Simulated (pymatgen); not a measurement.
# Diffraction lines of MnNb₃S₆

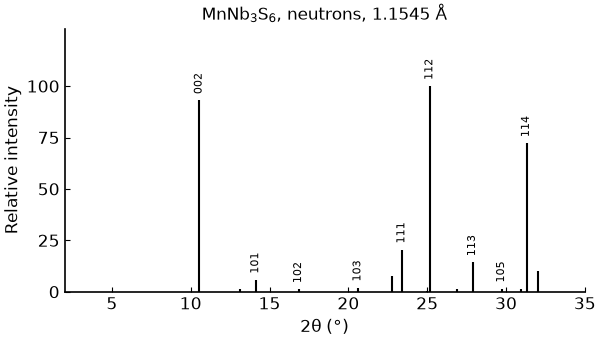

MnNb₃S₆ (space group P6₃22, No. 182), with a = 5.843 Å and c = 12.565 Å (computed by DFT). The neutron powder pattern was calculated from the crystal structure from 2° to 35° for neutrons of 1.1545 Å (kinematic theory, the nuclei alone scatter, the atoms at rest). Lines under 0.5 % of the strongest are left out.

The highest line, (112), stands at 2θ = 25.17° (d = 2.649 Å). The next strongest, (002) at 10.54°, reaches 93 % of it. Towards low angles the pattern ends with (002) at 10.54°, from planes 6.283 Å apart. The lines (002) and (006) are orders of reflection by the same planes, stacked along the long c axis.

The nine strongest lines:

| 2θ (°) | d (Å) | hkl | planes | relative intensity |
| --- | --- | --- | --- | --- |
| 10.54 | 6.283 | 002 | 2 | 93 |
| 14.13 | 4.694 | 101 | 12 | 6 |
| 20.61 | 3.226 | 103 | 12 | 2 |
| 22.79 | 2.921 | 110 | 6 | 8 |
| 23.41 | 2.845 | 111 | 12 | 20 |
| 25.17 | 2.649 | 112 | 12 | 100 |
| 27.88 | 2.396 | 113 | 12 | 14 |
| 31.31 | 2.139 | 114 | 12 | 72 |
| 32.00 | 2.094 | 006 | 2 | 10 |

Measured cost: 2.6 s on 1 thread of Intel Xeon 6975P-C (Granite Rapids), shared host (pymatgen, neutron powder pattern, MnNb3S6).
